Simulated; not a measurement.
# Charge state +1 of Cl_C in SiC (F-43m), part 2 of 2

One charge state (+1) of a substitutional impurity in SiC (F-43m), run in a cell of 54 host atoms with 1 C taken out and 1 Cl put in.

Plane-wave PAW DFT, r2SCAN; relaxation and single points of a defect supercell at fixed charge in a uniform background.

So far: The structure; Geometry, r2SCAN.

## 2. Geometry, r2SCAN (continued)

Level of this step: plane-wave PAW DFT, r2SCAN; relaxation of all atoms of a defect supercell at fixed charge in a uniform background; PAW set soft_1.

Relaxation path:

```tsv
step	energy less that of the first step (eV)	largest force component (eV/Å)
1	0.0000	6.2142
2	-5.7010	3.4210
3	-8.1647	1.1014
4	-8.3370	0.4688
5	-8.4177	0.4134
6	-8.4483	0.3104
7	-8.4624	0.1339
8	-8.4671	0.0635
9	-8.4678	0.0176
10	-8.4678	0.0176
11	-8.4679	0.0037
```

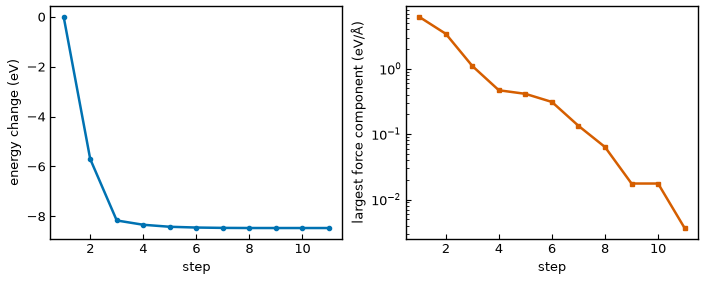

Energy and largest force along the relaxation.

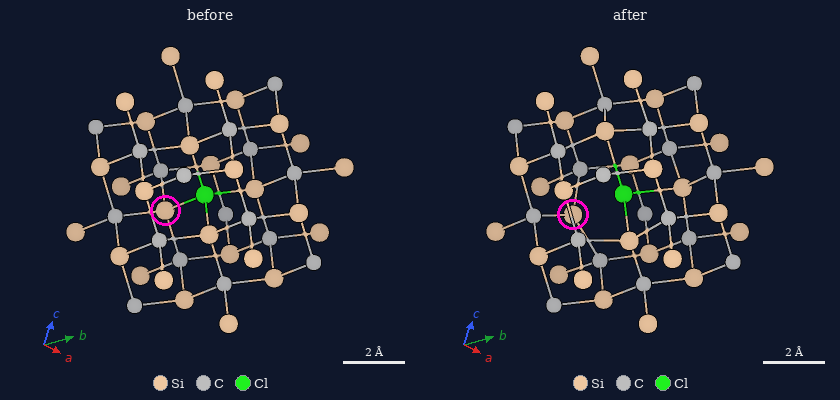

Before and after: the atoms that start within 5 Å of the centre. Si27, which moves most, is ringed if it is among them.

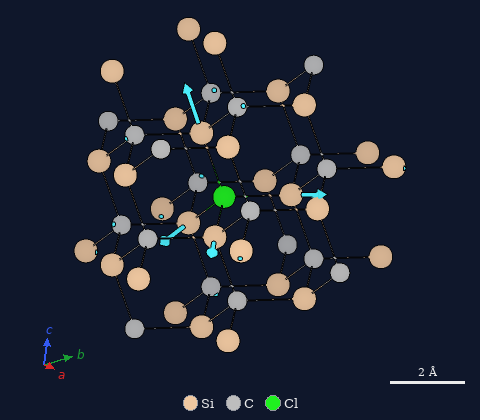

Displacements in the relaxation from the typed sites near the centre, exaggerated, the mean shift taken out; the longest in the cell stands for 0.55 Å.

The atoms that moved most (Å, from the sites as typed, ahead of the random displacement, the mean shift of all atoms taken out):

```tsv
atom	dx	dy	dz	length
Si27	-0.321	-0.321	-0.312	0.551
Si29	0.305	0.305	-0.296	0.523
Si33	0.183	-0.182	0.195	0.323
Si45	-0.181	0.182	0.195	0.323
C10	0.039	-0.020	-0.016	0.047
C22	-0.020	0.039	-0.016	0.047
C26	-0.018	-0.018	0.039	0.046
C30	0.019	0.019	0.035	0.044
```

The largest force component ends at 0.0037 eV/Å, within the tolerance of 0.02 eV/Å. The energy fell by 8.47 eV, counted from the randomly displaced start.

Neighbours of Cl28 at the end:

```tsv
atom	distance (Å)
Si45	2.218
Si33	2.218
Si29	2.400
Si27	2.429
C40	3.090
C16	3.090
C24	3.093
C12	3.093
C22	3.096
C10	3.096
C30	3.107
C26	3.107
C44	3.110
C32	3.110
C46	3.110
C34	3.110
```

## 3. Single point

This run also reports how far each state near the gap is spread, and the spin density at the nuclei.

Contents of qp1_M2.point/input.yaml:

```yaml
crystal:
  checkpoint: "../qp1_M2.relax.run"
  host: checkpoint
total_charge: 1
basis:
  ecutwfc: 500
  xc_grid: 2
hamiltonian:
  xc: r2scan
  pseudopotentials: { kind: paw, paw: { folder: soft_1 } }
kpoints:
  mp_grid: { grid: [2, 2, 2], shift: [0.5, 0.5, 0.5] }
magnetization:
  spin_polarized: true
  initial_magnetization: 2
  spin_locking: { lock_magnetization: hard }
scf:
  occupations: { method: fixed }
  max_iter: 100
output:
  forces: true
  eigenvalues: true
  charged_corrections:
    epsilon: 7.06
    static_epsilon: 10.43
    defect_position: [0.416667, 0.416667, 0.416667]
  eigenstates: { localisation: true }
  populations: true
  efg: {}
  band_densities: [{ bands: [v1, v1] }, { bands: [c1, c1] }]
  write_density: true
  write_potential: true
  volumetric_format: npy
checkpoint:
  read: "../qp1_M2.relax.run"
  write: "../qp1_M2.point.run"
  compress: false
  write_wavefunctions: false
  write_every: 100000
```

Run with:

```bash
dft run input.yaml --threads 4 --pin off --max-ram 7536MiB --backend cpu --events-out ev --progress --plain --runs-dir out
```

Numbers of over 12 decimals in the logs are rounded to 6 here.

What it wrote:

```text
[...]
crystal.checkpoint: the structure is that of <dir>, a `relax` run, at its step 11: its result, under r2scan at a charge of 1 e; 54 atoms read, 0 with a starting moment; crystal.structure_sha256 for this input is
[...]
Crystal: 54 atoms, lattice volume = 558.142 Å³
Basis set: ecut = 500 eV, 14163 PW (Γ), exchange–correlation on 144×144×144 points (8 copies of the dense FFT grid, shifted against one another)
Bands: 164, of which v1, the nominal top of the filled ones, is band 109 counted from 1 (108 counted from 0)
Symmetry: 1 space group operations
[...]
k-points: 4 of 8 (time reversal used)
[...]
Stability of the state it starts from, as read at its close in the collinear treatment: not read, because the mixer in use, unlike msr1, does not test its closes by its own steps (another_mixer); its run was given moments
Starting moments: Σ|m| = 2 μB on 54 of 54 sites; this step starts from the density that it was given
[...]
SCF iter   1: F=—  HF=-24903.419817 eV  |F-HF|=—  |Δ(HF+E_count)|=         —  Δρ=3.34e-7 (↑3.31e-7 ↓3.34e-7)  dr2=2.50e-9  dr2_τ=8.34e-12  dr2_m=1.60e-12  M=2.000 μB ∫|m|=2.106 μB  β_m=1.20  ethr=3.73e-12  ⟨swp⟩=3.5  Hψ=3069  notcnv=0
[...]
SCF iter   2: F=-24903.419817 eV  HF=-24903.419817 eV  |F-HF|=2.55e-10  |Δ(HF+E_count)|=  2.18e-10  Δρ=2.50e-7 (↑2.49e-7 ↓2.50e-7)  dr2=1.35e-9  dr2_τ=4.74e-12  dr2_m=1.11e-13  M=2.000 μB ∫|m|=2.106 μB  ethr=1.15e-12  ⟨swp⟩=6.1  Hψ=5488  notcnv=0
SCF 1 converged in 2 iterations: F = -24903.419817 eV  dr2 = 1.35e-9
[...]
this state was not tested for a lower state beside it, because the mixer in use, unlike msr1, does not test its closes by its own steps (another_mixer; see scf.mixing.algorithm and scf.lower_state_search)
SCF converged after 2 iterations
Magnetization: 2.0000 μB (110.0000 up, 108.0000 down)
Absolute magnetization: 2.1099 μB (∫|ρ↑−ρ↓|, with the PAW one-centre terms)
[...]
Per-site moments (μB) at R_I (Å): [(0.00274578, 0.776839), (0.010054, 0.773896), (0.00586346, 0.773391), [... 51 left out ...]
Free energy (F): -24903.419817 eV
[...]
Internal energy: -24903.419817 eV  (E = F + TS)
E sigma→0 (E₀):  -24903.419817 eV
Fermi energy:    11.634212 (↑ 11.740144, ↓ 9.374022) eV
[...]
--- Forces (eV/Å), atoms counted from 1 ---
  atom   1  Si     0.00076956     0.00076662     0.00092732
  atom   2  C     -0.00063533    -0.00029703    -0.00098992
  [... 9 atoms left out ...]
  atom  12  C      0.00041246    -0.00093831    -0.00053191
  [... 3 atoms left out ...]
  atom  16  C     -0.00014821    -0.00027078    -0.00038426
  [... 7 atoms left out ...]
  atom  24  C     -0.00050290     0.00001827    -0.00088724
  [... 2 atoms left out ...]
  atom  27  Si     0.00171939     0.00178075     0.00102367
  atom  28  Cl     0.00156943    -0.00062777     0.00088148
  atom  29  Si    -0.00136384    -0.00139364     0.00361118
  [... 3 atoms left out ...]
  atom  33  Si     0.00051025     0.00222710    -0.00093813
  [... 6 atoms left out ...]
  atom  40  C      0.00002750    -0.00099217    -0.00025838
  [... 4 atoms left out ...]
  atom  45  Si     0.00086079     0.00141691     0.00121707
  atom  46  C      0.00195071    -0.00132456    -0.00044475
  [... 8 atoms left out ...]
  max |Σ_I F_I| component: 3.61e-3 eV/Å
--- PAW observables at the nuclei: V_zz in 10²¹ V/m², potentials from the cell's mean, atoms counted from 1 ---
  [... 22 lines on atoms farther from the defect left out ...]
  atom  12  C  V_zz =    +0.524951   η = 0.3896   by run symmetry: allowed
            electrostatic potential = -418.734228 V   contact ρ = 865.612601 e/Å³   contact ρ_s (e/Å³): all electrons +0.183310, valence +0.186842
  [... 6 lines on atoms farther from the defect left out ...]
  atom  16  C  V_zz =    +0.401631   η = 0.8928   by run symmetry: allowed
[...]
atom  24  C  V_zz =    +0.525070   η = 0.3893   by run symmetry: allowed
[...]
atom  27  Si V_zz =    +6.862785   η = 0.0718   by run symmetry: allowed
[...]
atom  28  Cl V_zz =    -6.124179   η = 0.7415   by run symmetry: allowed
[...]
atom  29  Si V_zz =    +7.647308   η = 0.0572   by run symmetry: allowed
[...]
atom  33  Si V_zz =   +11.648200   η = 0.0394   by run symmetry: allowed
[...]
atom  40  C  V_zz =    +0.401505   η = 0.8916   by run symmetry: allowed
[...]
atom  45  Si V_zz =   +11.643894   η = 0.0394   by run symmetry: allowed
[...]
atom  46  C  V_zz =    +0.427589   η = 0.4943   by run symmetry: allowed
[...]
--- Charged-cell corrections in eV (Makov–Payne, q = +1.000 e, ε = 7.060 of the electrons, 10.430 with the ions) ---
[...]
E_corr1          = +0.357746  (monopole, q²α_M/2εL)
  F Makov-Payne    = n/a  (the rows are of the electrons' constant alone; dft place-levels tells what screens the charge)
[...]
--- Band table (eV; the first three rows and the last of 8) ---
[...]
[... further k-points left out ...]
--- Löwdin populations: 54 sites ---
  site symbol       q [e]    m [muB]
     0     Si      2.9370     0.0136
     1      C      4.9669     0.0186
  [... 9 atoms left out ...]
    11      C      4.9693     0.0230
  [... 3 atoms left out ...]
    15      C      4.9663     0.0032
  [... 7 atoms left out ...]
    23      C      4.9693     0.0230
  [... 2 atoms left out ...]
    26     Si      3.0617     0.3222
    27     Cl      6.8933     0.0412
    28     Si      3.0458     0.2901
  [... 3 atoms left out ...]
    32     Si      2.9228     0.0365
  [... 6 atoms left out ...]
    39      C      4.9664     0.0032
  [... 4 atoms left out ...]
    44     Si      2.9228     0.0365
    45      C      4.9730     0.0239
  [... 8 atoms left out ...]
  spilling = 0.011219 (of n_electrons = 218.000000)
--- Band densities, each state counted as filled ---
  window                                       electrons  max residual (eV)  cut levels
  bands: [v1, v1]                    1.000000 + 1.000000             6.1e-6           0
  bands: [c1, c1]                    1.000000 + 1.000000             7.0e-6           0
```

Wall time 21 s (4 threads of Intel Xeon 6975P-C (Granite Rapids), shared host); peak memory 2.8 GiB; 82 s of CPU time.

States next to the filling edge at the first k-point, on the run's own zero (eigenstates.tsv). The participation number counts the atoms that a state is spread over, of 54; bands count from 0.

```tsv
spin	band	energy (eV)	occupation	participation	largest share on	share
down	102	8.713	1.00	36.0	C12	0.05
down	103	8.750	1.00	34.5	C54	0.05
down	104	8.873	1.00	39.7	C2	0.04
down	105	8.888	1.00	40.5	C30	0.05
down	106	9.372	1.00	35.5	C18	0.04
down	107	9.374	1.00	35.0	C50	0.05
down	108	11.783	0.00	33.2	Si29	0.08
down	109	12.189	0.00	36.3	Si29	0.08
down	110	12.311	0.00	39.3	Si33	0.06
down	111	12.683	0.00	26.0	Si27	0.12
down	112	13.013	0.00	41.6	Cl28	0.05
up	104	8.846	1.00	39.7	C2	0.04
up	105	8.855	1.00	40.9	C30	0.04
up	106	9.342	1.00	35.2	C52	0.05
up	107	9.346	1.00	35.0	C50	0.05
up	108	10.874	1.00	23.0	Si27	0.12
up	109	11.406	1.00	20.8	Si29	0.13
up	110	12.199	0.00	25.5	Si33	0.10
up	111	12.203	0.00	38.6	Si45	0.06
up	112	12.868	0.00	42.8	Cl28	0.05
up	113	12.970	0.00	39.9	Cl28	0.06
up	114	13.059	0.00	46.6	Si1	0.04
```

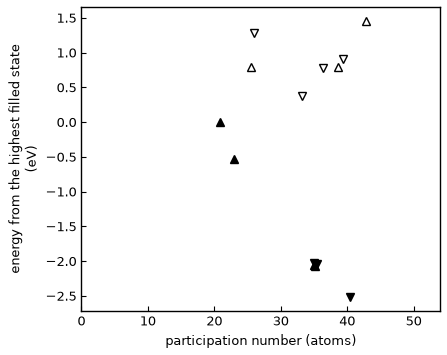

States next to the filling edge at the first k-point: energy against spread. Filled marks are occupied, open marks empty; triangles up and down are the spins.

Under r2SCAN at the first k-point of a 2×2×2 shifted mesh, the highest filled state is spin up, spread over 21 of 54 atoms, and the lowest empty one, 0.38 eV above it, is spin down, spread over 33 of 54 atoms.

Valence electrons by atom (Löwdin), nearest atoms first, with the excess over far atoms of the same element, which can also hold differences between inequivalent host sites (the log counts sites from 0):

```tsv
atom	distance from the centre (Å)	electrons	excess
Cl28	0.01	6.893	-
Si45	2.21	2.923	-0.020
Si33	2.21	2.923	-0.020
Si29	2.40	3.046	0.103
Si27	2.44	3.062	0.119
C40	3.09	4.966	-0.002
C16	3.09	4.966	-0.002
C24	3.10	4.969	0.001
```

The largest moments in the atoms' spheres: Si27 0.06, Si29 0.06, Cl28 0.03, C20 0.02, C8 0.02, C26 0.02 μB.

Isotropic hyperfine couplings from the contact spin densities (Fermi contact term with core polarisation, no dipolar part), the largest:

```tsv
atom	isotope	distance from the centre (Å)	contact spin density (e/Å³)	A (MHz)
Si27	29Si	2.44	0.913	-60.1
Cl28	35Cl	0.01	1.58	51.4
Si29	29Si	2.40	0.765	-50.4
C30	13C	3.10	0.293	24.4
C26	13C	3.11	0.287	23.9
C20	13C	5.33	0.253	21.0
C8	13C	5.33	0.252	21.0
C46	13C	3.10	0.213	17.7
C34	13C	3.10	0.213	17.7
C44	13C	3.11	0.212	17.7
```

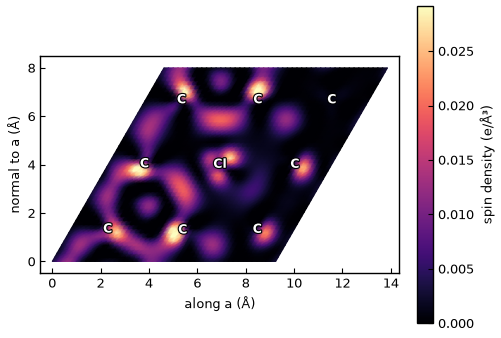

Spin density in the ac plane at fractional y = 0.417, through the centre, with atoms of C and Cl within 0.45 Å of it.

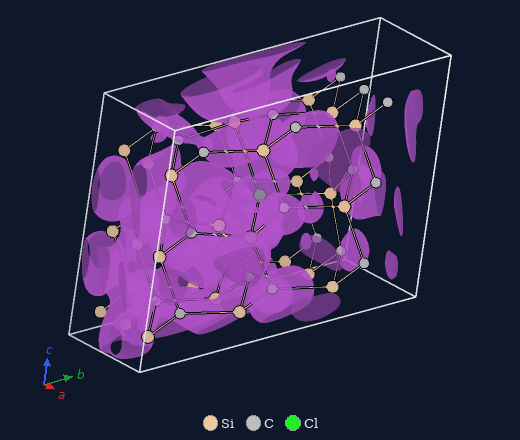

Surface of spin density = 0.0048 e/Å³, which holds about 70 % of the integral of its size.

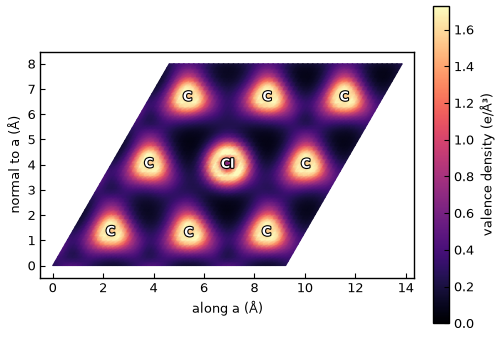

Valence density in the ac plane at fractional y = 0.417, through the centre, with atoms of C and Cl within 0.45 Å of it. It is the smooth field of the valence electrons, not physical close to the nuclei.

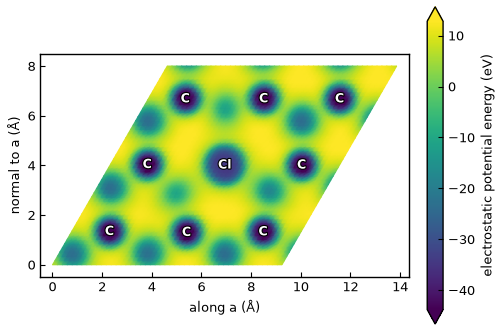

Electrostatic potential energy in the ac plane at fractional y = 0.417, through the centre, with atoms of C and Cl within 0.45 Å of it. With pseudopotentials it is smooth inside the atoms' cores, unlike the true potential.

From the caveats of place-levels on the r2SCAN run of this state at a 2×2×2 shifted mesh, each cut to its opening words:

- charge +1 (2 μB): it parts from the run at its places by a charge that spreads by about 2.4 Å along one vector (1.3 Å or more is wide), by its potential at epsilon 7.06, taken [...]
- charge +1 (2 μB): its alignment with the host at atomic sites is doubtful: the mean over the far sites moves by -0.1265 eV from their farther parts to their nearer, more than [...]
- charge +1 (2 μB): its moments are held at its close (magnetization.spin_locking), by a field of 0.106 eV a Bohr magneton, and its energy and levels are of the state that this [...]
- charge +1 (2 μB): flagged: stability check not made

## 4. Results

```json
{"charge": "+1", "total moment": "2.00 μB, locked in the input", "energy over the lowest state of this charge, uncorrected": "0.48 eV", "energy gained in the first finished relaxation of this state as set up": "8.47 eV, from the randomly displaced start", "largest displacement from the ideal sites": "0.55 Å", "neighbours of Cl28": "Si 2.22, Si 2.22, Si 2.40, Si 2.43, C 3.09, C 3.09, C 3.09, C 3.09, C 3.10, C 3.10, C 3.11, C 3.11, C 3.11, C 3.11 Å", "correction by place-levels, image charge and alignment (r2SCAN)": "0.46 eV", "move of Cl28 off its site": "0.02 Å", "highest filled state at the first k-point": "spin up, spread over 21 of 54 atoms", "lowest empty state at the first k-point": "0.38 eV above it, spin down, spread over 33 of 54 atoms", "largest contact hyperfine coupling": "-60 MHz (29Si, Si27)"}
```

What this shows: At charge +1 the cell relaxes by 8.47 eV from its start (a figure that depends in part on that start) in its first finished relaxation; after the last one (r2SCAN) atoms stand up to 0.55 Å from the ideal sites; at the first k-point the highest filled state is spread over 21 of 54 atoms and the lowest empty one lies 0.38 eV above it. place-levels (r2SCAN) holds charge +1 at 0 μB (lowest) and 2 μB (0.48 eV over the lowest), and puts (+2/+1) at 1.24 eV and (+1/0) at 2.01 eV (with band filling) (no change of the lowest state) above the valence top, with a gap of 1.71 eV. Another run of this charge, with another spin or start, lies 0.48 eV lower under r2SCAN at a 2×2×2 shifted mesh, so this is not the ground state. The energy fell by 8.468 eV from the randomly displaced start; against the sites as typed, Si27 ends farthest off, by 0.55 Å, once the mean shift is taken out. Limits: r2SCAN makes the gap too small and tends to spread out bound carriers.

[Logs are printed without paths, hosts, clocks, repeated set-up lines and the standing remarks that a program may print on its own settings, such as how far it seeks lower states.]

[Hosts, paths, dates, database ids (printed as entryN), source tags and the programs' standing remarks are cut or masked in the printed files.]

[A defect's name tells the site on which it was built; relaxed atoms can leave that site.]

[For some hosts the program warned that the k-mesh of the response run may be too coarse for force constants and the static dielectric constant; such warnings are not shown here.]
